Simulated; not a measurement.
# What a change does: single-point calculation on NiO

System: NiO (Fm-3m, 2 atoms in the cell).
Method of the first run: DFT, PBE+U, PAW, plane waves, scalar-relativistic, Ueff = 6.2 eV on Ni d, spin-polarised.

The structure derives from an entry of the Crystallography Open Database. Text and figures count atoms from 1; the logs count them from 0 in places.

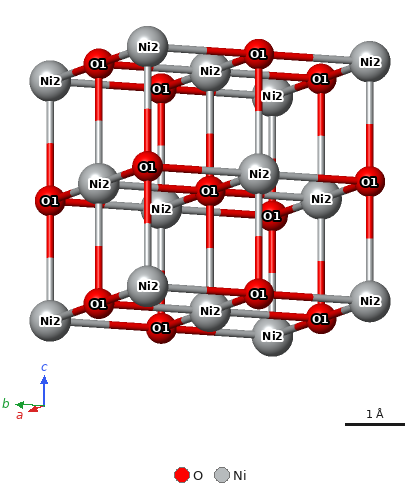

**Figure 1.** The input geometry (ball-and-stick view of the cell 4 times as large as that of the calculation, set on its symmetry axes, seen at an oblique angle; atoms are numbered from 1 in the order of the input). Near neighbours in the crystal (not all of them lie inside the picture): O has 6 Ni at 2.09 Å; Ni has 6 O at 2.09 Å.

Input, the first run:
```yaml
crystal:
  lattice:
    - [0.0, 2.08855, 2.08855]
    - [2.08855, 0.0, 2.08855]
    - [2.08855, 2.08855, 0.0]
  atoms:
    - { symbol: O, position: [0.5, 0.5, 0.5] }
    - { symbol: Ni, position: [0.0, 0.0, 0.0], spin: 4.0 }
magnetization:
  spin_polarized: true
  initial_magnetization: 4
  spin_locking: { lock_magnetization: hard }
hamiltonian:
  xc: pbe
  pseudopotentials: { kind: paw }
  hubbard: { sites: [{ species: Ni, l: d, u_eff: 6.2 }] }
basis:
  ecutwfc: 420
kpoints:
  mp_grid: { grid: [8, 8, 8] }
scf:
  occupations: { method: fermi_dirac, width: 0.02 }
  lower_state_search: "off"
  max_iter: 150
output:
  forces: true
  stress: true
```

Hardware: 2 threads of an Arm (aarch64) CPU, shared host.

Output, shortened to warnings, some set-up lines, iterations and results (the first run):
```
Warning: output.stress: scf.convergence.dr2_threshold = 1e-7 eV (the SCF's general default) is looser than the 2e-10 eV advised for a printed stress (1e-10 eV for each atom of the cell: 2). What an SCF threshold leaves in a stress goes as its square root, and in the free energy as the threshold itself, and one threshold admits the most on a small cell: of the crystals measured, under no hybrid …
Basis set: ecut = 420 eV, 339 PW (Γ), exchange–correlation on 40×40×40 points (8 copies of the dense FFT grid, shifted against one another)
Symmetry: 48 space group operations
k-points: 29 of 512
Initial density: superposition of atomic densities (chi_scale 0.1, normalization cell, long waves kept (reshape's long-wave potential 0.00 eV rms))
[...]
SCF iter   1: F=—  HF=-6393.004200 eV  |F-HF|=—  |Δ(HF+E_count)|=         —  Δρ=2.39e-1 (↑1.42e-1 ↓2.39e-1)  dr2=1.62e0  dr2_m=6.03e0  M=4.000 μB ∫|m|=4.000 μB  β_m=0.30  …
SCF iter   2: F=—  HF=-6393.767277 eV  |F-HF|=—  |Δ(HF+E_count)|=   7.63e-1  Δρ=1.26e-1 (↑1.18e-1 ↓1.26e-1)  dr2=7.24e-2  dr2_m=2.44e0  M=4.000 μB ∫|m|=4.000 μB  β_m=0.52  …
SCF iter   3: F=—  HF=-6396.695051 eV  |F-HF|=—  |Δ(HF+E_count)|=    2.93e0  Δρ=2.98e-1 (↑7.50e-3 ↓2.98e-1)  dr2=1.35e1  dr2_m=3.57e0  M=4.000 μB ∫|m|=4.000 μB  β_m=0.52  …
SCF iter   4: F=—  HF=-6395.715363 eV  |F-HF|=—  |Δ(HF+E_count)|=   9.80e-1  Δρ=6.82e-2 (↑1.10e-2 ↓6.82e-2)  dr2=5.71e-1  dr2_m=1.73e-1  M=4.000 μB ∫|m|=4.000 μB  β_m=0.56  …
SCF iter   5: F=—  HF=-6395.786223 eV  |F-HF|=—  |Δ(HF+E_count)|=   7.09e-2  Δρ=3.27e-2 (↑7.99e-3 ↓3.27e-2)  dr2=1.60e-1  dr2_m=4.42e-2  M=4.000 μB ∫|m|=4.000 μB  β_m=0.54  …
SCF iter   6: F=—  HF=-6395.843457 eV  |F-HF|=—  |Δ(HF+E_count)|=   5.72e-2  Δρ=1.51e-2 (↑1.55e-3 ↓1.51e-2)  dr2=2.92e-2  dr2_m=8.92e-3  M=4.000 μB ∫|m|=4.000 μB  β_m=0.77  …
SCF iter   7: F=—  HF=-6395.892939 eV  |F-HF|=—  |Δ(HF+E_count)|=   4.95e-2  Δρ=8.25e-3 (↑1.17e-3 ↓8.25e-3)  dr2=6.03e-3  dr2_m=2.76e-3  M=4.000 μB ∫|m|=4.000 μB  β_m=0.68  …
SCF iter   8: F=—  HF=-6395.905160 eV  |F-HF|=—  |Δ(HF+E_count)|=   1.22e-2  Δρ=2.59e-3 (↑5.29e-4 ↓2.59e-3)  dr2=1.04e-3  dr2_m=2.11e-4  M=4.000 μB ∫|m|=4.000 μB  β_m=0.84  …
SCF iter   9: F=—  HF=-6395.905055 eV  |F-HF|=—  |Δ(HF+E_count)|=   1.05e-4  Δρ=1.29e-3 (↑4.87e-5 ↓1.29e-3)  dr2=2.17e-4  dr2_m=6.75e-5  M=4.000 μB ∫|m|=4.000 μB  β_m=0.81  …
SCF iter  10: F=—  HF=-6395.905120 eV  |F-HF|=—  |Δ(HF+E_count)|=   6.50e-5  Δρ=3.79e-4 (↑2.98e-5 ↓3.79e-4)  dr2=1.90e-5  dr2_m=6.51e-6  M=4.000 μB ∫|m|=4.000 μB  β_m=0.90  …
SCF iter  11: F=—  HF=-6395.905128 eV  |F-HF|=—  |Δ(HF+E_count)|=   8.08e-6  Δρ=3.51e-5 (↑5.51e-6 ↓3.51e-5)  dr2=8.71e-8  dr2_m=6.55e-8  M=4.000 μB ∫|m|=4.000 μB  β_m=0.95  …
SCF iter  12: F=-6395.905128 eV  HF=-6395.905128 eV  |F-HF|=1.17e-10  |Δ(HF+E_count)|=   2.60e-7  Δρ=1.12e-6 (↑6.28e-7 ↓1.12e-6)  dr2=2.78e-10  dr2_m=3.68e-11  M=4.000 μB …
SCF 1 converged in 12 iterations: F = -6395.905128 eV  dr2 = 2.78e-10
SCF converged after 12 iterations
Stability checked in part: among states of this total moment the steps that led to this state did not find it unstable. No probe was made; neither looks for a lower state of another moment (fixed_total_moment; see scf.lower_state_search)
Magnetization: 4.0000 μB (14.0000 up, 10.0000 down)
Absolute magnetization: 4.0000 μB (∫|ρ↑−ρ↓|, with the PAW one-centre terms)
Spin contamination: 0.0019 ħ² per cell (⟨S²⟩ above its minimum at these occupations)
Per-site moments (μB) at R_I (Å): [(1.1571932170912813, 0.8615268750000001), (2.1564292350668097, 0.8615268750000001)]
Free energy (F): -6395.905128 eV
Harris-Foulkes:  -6395.905128 eV  (|F-HF|=1.17e-10)
Internal energy: -6395.903779 eV  (E = F + TS)
E sigma→0 (E₀):  -6395.904453 eV
Entropy (-TS):   -0.001349 eV (-0.675 meV/atom)
Fermi energy:    16.642790 (↑ 22.273127, ↓ 11.306589) eV
--- Per-component energies (eV) ---
  E_band       = -367.020452
  E_kinetic    = 452.933836
  E_local      = -3952.350836  (includes V_loc(G=0)·N_el)
  E_nonlocal   = 679.091076
  E_hartree    = 1610.119364
  E_xc         = -157.992459
  E_vxc        = -202.784777  (∫ρ·V_xc dr)
  E_hubbard    = 1.205919  (on-site DFT+U / exact-exchange correction)
  E_vhub       = -22.398408  (the Hubbard potential's part of the band-sum identity)
  E_paw        = -1778.242039  (= ΣΔE_a)
  E_vpaw       = -541.754177  (= ΣTr[D̂ρ^β])
  E_aug_tail   = 0.003065  (compensation charges beyond the density's cutoff)
  E_ewald      = -3250.671704
  E_smearing   = -0.001349  (= −TS)
  E_closure    = -0.000000  (closes the sum)
  Σ components = -6395.905128   (vs F -6395.905128, Δ=0.00e0)
--- Forces (eV/Å), atoms counted from 1 ---
  atom   1  O      0.00000000    -0.00000000    -0.00000000
  atom   2  Ni    -0.00000000     0.00000000     0.00000000
  max |Σ_I F_I| component: 2.17e-29 eV/Å
--- Stress (GPa, compression-positive) ---
       91.250532       0.000000       0.000000
        0.000000      91.250532      -0.000000
        0.000000      -0.000000      91.250532
  P = ⅓ Tr σ = 91.2505 GPa (912.505 kbar)
Occupation matrices written to [file]
```

For the second run the input was changed thus:
```diff
-    - { symbol: Ni, position: [0.0, 0.0, 0.0], spin: 4.0 }
+    - { symbol: Ni, position: [0.0, 0.0, 0.0] }
-  initial_magnetization: 4
+  initial_magnetization: 0
```

Predict how the results change.

The total moment is fixed by the input in the first run and the second run, so the state need not be the lowest. With the same functional and potentials, the second run lies 3354.8 meV per atom lower. The net moment of the cell goes from 4.00 to 0.00 μB. The pressure goes from 91.25 to −1.08 GPa. The SCF takes 11 iterations against 12.

Output, shortened to warnings, some set-up lines, iterations and results (the second run):
```
Warning: output.stress: scf.convergence.dr2_threshold = 1e-7 eV (the SCF's general default) is looser than the 2e-10 eV advised for a printed stress (1e-10 eV for each atom of the cell: 2). What an SCF threshold leaves in a stress goes as its square root, and in the free energy as the threshold itself, and one threshold admits the most on a small cell: of the crystals measured, under no hybrid …
Basis set: ecut = 420 eV, 339 PW (Γ), exchange–correlation on 40×40×40 points (8 copies of the dense FFT grid, shifted against one another)
Symmetry: 48 space group operations
k-points: 29 of 512
Initial density: superposition of atomic densities (chi_scale 0.1, normalization cell, long waves kept (reshape's long-wave potential 0.00 eV rms))
[...]
SCF iter   1: F=—  HF=-6407.575184 eV  |F-HF|=—  |Δ(HF+E_count)|=         —  Δρ=2.60e-1 (↑2.60e-1 ↓2.60e-1)  dr2=3.84e1  dr2_m=0.00e0  M=0.000 μB ∫|m|=0.000 μB  β_m=0.30  …
SCF iter   2: F=—  HF=-6406.553454 eV  |F-HF|=—  |Δ(HF+E_count)|=    1.02e0  Δρ=2.09e-1 (↑2.09e-1 ↓2.09e-1)  dr2=2.14e1  dr2_m=0.00e0  M=0.000 μB ∫|m|=0.000 μB  β_m=0.24  …
SCF iter   3: F=—  HF=-6402.275725 eV  |F-HF|=—  |Δ(HF+E_count)|=    4.28e0  Δρ=4.06e-2 (↑4.06e-2 ↓4.06e-2)  dr2=4.47e-1  dr2_m=0.00e0  M=0.000 μB ∫|m|=0.000 μB  β_m=0.56  …
SCF iter   4: F=—  HF=-6403.130855 eV  |F-HF|=—  |Δ(HF+E_count)|=   8.55e-1  Δρ=7.84e-2 (↑7.84e-2 ↓7.84e-2)  dr2=3.63e0  dr2_m=0.00e0  M=0.000 μB ∫|m|=0.000 μB  β_m=0.53  …
SCF iter   5: F=—  HF=-6402.551587 eV  |F-HF|=—  |Δ(HF+E_count)|=   5.79e-1  Δρ=1.50e-2 (↑1.50e-2 ↓1.50e-2)  dr2=5.61e-2  dr2_m=0.00e0  M=0.000 μB ∫|m|=0.000 μB  β_m=0.53  …
SCF iter   6: F=—  HF=-6402.612129 eV  |F-HF|=—  |Δ(HF+E_count)|=   6.05e-2  Δρ=2.50e-3 (↑2.50e-3 ↓2.50e-3)  dr2=2.85e-3  dr2_m=0.00e0  M=0.000 μB ∫|m|=0.000 μB  β_m=0.53  …
SCF iter   7: F=—  HF=-6402.614632 eV  |F-HF|=—  |Δ(HF+E_count)|=   2.50e-3  Δρ=5.62e-4 (↑5.62e-4 ↓5.62e-4)  dr2=2.45e-4  dr2_m=0.00e0  M=0.000 μB ∫|m|=0.000 μB  β_m=0.59  …
SCF iter   8: F=—  HF=-6402.614665 eV  |F-HF|=—  |Δ(HF+E_count)|=   3.35e-5  Δρ=5.10e-4 (↑5.10e-4 ↓5.10e-4)  dr2=1.61e-4  dr2_m=0.00e0  M=0.000 μB ∫|m|=0.000 μB  β_m=0.80  …
SCF iter   9: F=—  HF=-6402.614647 eV  |F-HF|=—  |Δ(HF+E_count)|=   1.85e-5  Δρ=1.01e-4 (↑1.01e-4 ↓1.01e-4)  dr2=6.23e-6  dr2_m=0.00e0  M=0.000 μB ∫|m|=0.000 μB  β_m=0.84  …
SCF iter  10: F=—  HF=-6402.614645 eV  |F-HF|=—  |Δ(HF+E_count)|=   1.65e-6  Δρ=8.86e-6 (↑8.86e-6 ↓8.86e-6)  dr2=4.29e-8  dr2_m=0.00e0  M=0.000 μB ∫|m|=0.000 μB  β_m=0.82  …
SCF iter  11: F=-6402.614645 eV  HF=-6402.614645 eV  |F-HF|=3.29e-10  |Δ(HF+E_count)|=   6.67e-9  Δρ=8.20e-7 (↑8.20e-7 ↓8.20e-7)  dr2=3.91e-10  dr2_m=0.00e0  M=0.000 μB …
SCF 1 converged in 11 iterations: F = -6402.614645 eV  dr2 = 3.91e-10
SCF converged after 11 iterations
Stability checked in part: among states of this total moment the steps that led to this state did not find it unstable. No probe was made; neither looks for a lower state of another moment (fixed_total_moment; see scf.lower_state_search)
Magnetization: 0.0000 μB (12.0000 up, 12.0000 down)
Absolute magnetization: 0.0000 μB (∫|ρ↑−ρ↓|)
Spin contamination: 0.0000 ħ² per cell (⟨S²⟩ above its minimum at these occupations)
Per-site moments (μB) at R_I (Å): [(0.0, 0.8615268750000001), (0.0, 0.8615268750000001)]
Free energy (F): -6402.614645 eV
Harris-Foulkes:  -6402.614645 eV  (|F-HF|=3.29e-10)
Internal energy: -6402.608743 eV  (E = F + TS)
E sigma→0 (E₀):  -6402.611694 eV
Entropy (-TS):   -0.005902 eV (-2.951 meV/atom)
Fermi energy:    14.006585 (↑ 14.006585, ↓ 14.006585) eV
--- Per-component energies (eV) ---
  E_band       = -336.671745
  E_kinetic    = 454.406792
  E_local      = -4017.497781  (includes V_loc(G=0)·N_el)
  E_nonlocal   = 697.265128
  E_hartree    = 1662.916837
  E_xc         = -155.949144
  E_vxc        = -200.051692  (∫ρ·V_xc dr)
  E_hubbard    = 2.869953  (on-site DFT+U / exact-exchange correction)
  E_vhub       = -20.999196  (the Hubbard potential's part of the band-sum identity)
  E_paw        = -1795.951879  (= ΣΔE_a)
  E_vpaw       = -575.630543  (= ΣTr[D̂ρ^β])
  E_aug_tail   = 0.003057  (compensation charges beyond the density's cutoff)
  E_ewald      = -3250.671704
  E_smearing   = -0.005902  (= −TS)
  E_closure    = 0.000000  (closes the sum)
  Σ components = -6402.614645   (vs F -6402.614645, Δ=0.00e0)
--- Forces (eV/Å), atoms counted from 1 ---
  atom   1  O      0.00000000    -0.00000000     0.00000000
  atom   2  Ni    -0.00000000     0.00000000     0.00000000
  max |Σ_I F_I| component: 2.07e-29 eV/Å
--- Stress (GPa, compression-positive) ---
       -1.075086      -0.000000       0.000000
        0.000000      -1.075086      -0.000000
       -0.000000      -0.000000      -1.075086
  P = ⅓ Tr σ = -1.0751 GPa (-10.751 kbar)
Occupation matrices written to [file]
```

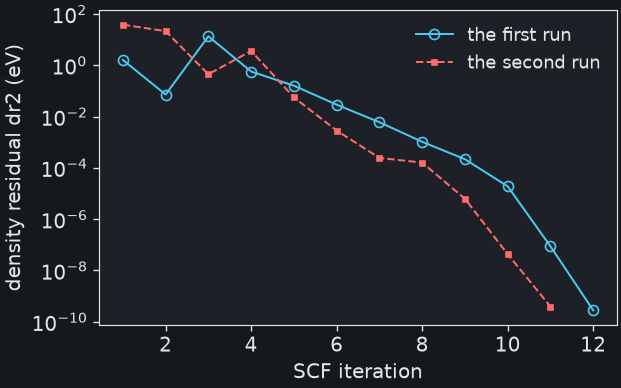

**Figure 2.** Convergence of the two runs: density residual dr2 against the SCF iteration. The first run takes 12 iterations in all, and the second run takes 11.

The two runs side by side:

| quantity | the first run | the second run |
| --- | --- | --- |
| outcome | converged | converged |
| free energy per atom (eV) | −3197.9526 | −3201.3073 |
| energy per atom, smearing taken to zero (eV) | −3197.9522 | −3201.3058 |
| net moment of the cell (μB) | 4.00 | 0.00 |
| absolute moment of the cell (μB) | 4.00 | 0.00 |
| pressure (GPa) | 91.25 | −1.08 |
| largest force (eV/Å) | 0.000 | 0.000 |
| SCF iterations | 12 | 11 |
| irreducible k-points | 29 | 29 |
| plane waves at Γ | 339 | 339 |
| wall time (shared host) | 1.3 s | 0.94 s |

For both runs: Warnings: the SCF threshold is looser than advised for the printed stress. For the first run: The cell is under a pressure of 91 GPa at this level, so it is not at its equilibrium volume.
